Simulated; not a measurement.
# Direct or indirect: TeWS sheet (P3m1)

```xyz
3
Lattice="3.3665 0.0000 0.0000 -1.6832 2.9155 0.0000 0.0000 0.0000 30.5170" Properties=species:S:1:pos:R:3 pbc="T T T"
W     0.0000    0.0000    9.4380
Te    0.0000    1.9436   11.3493
S     0.0000    1.9436    7.9587
```

Method: PBE, independent particles, without spin-orbit coupling, line width 0.1 eV (Gaussian). The band structure gives a fundamental gap of 1.21 eV. The spectrum of vertical transitions near the edge:

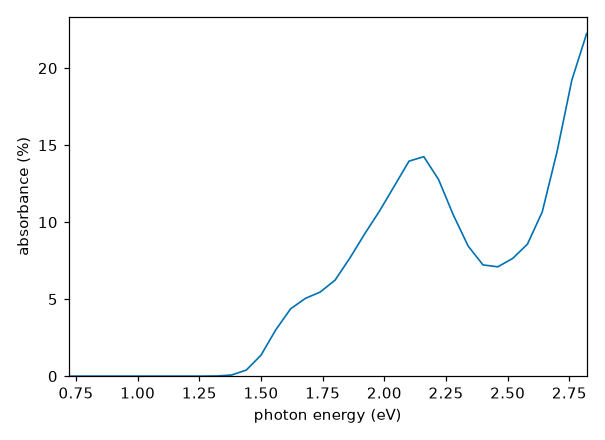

**Question.** Is the gap direct or indirect, and about where do vertical transitions set in?

**Answer.** Indirect, by the band path, whose least direct gap is 1.54 eV. The curves fit this: they stay near zero above 1.21 eV and rise only from about 1.5 eV, though a forbidden direct transition would look alike. Lines are broadened by 0.1 eV, which spreads the edge, and phonons, which would give weak absorption from the fundamental gap up, are left out.

Note: cells built here by substitution need not match a known phase.

Wall times of the underlying runs (PBE, TeWS, 3 atoms, k-mesh 9×9×1, cutoff 420 eV), all on 4 threads of AMD EPYC 7R43 (Zen 3), shared host:

| run | dense mesh | wall time |
| --- | --- | --- |
| cell relaxation | – | 20 s |
| SCF and bands | – | 11 s |
| SCF and optical response | 18×18×1 | 74 s |

[Logs are printed without paths, hosts, clocks, repeated set-up lines and the standing remarks that a program may print on its own settings, such as how far it seeks lower states.]
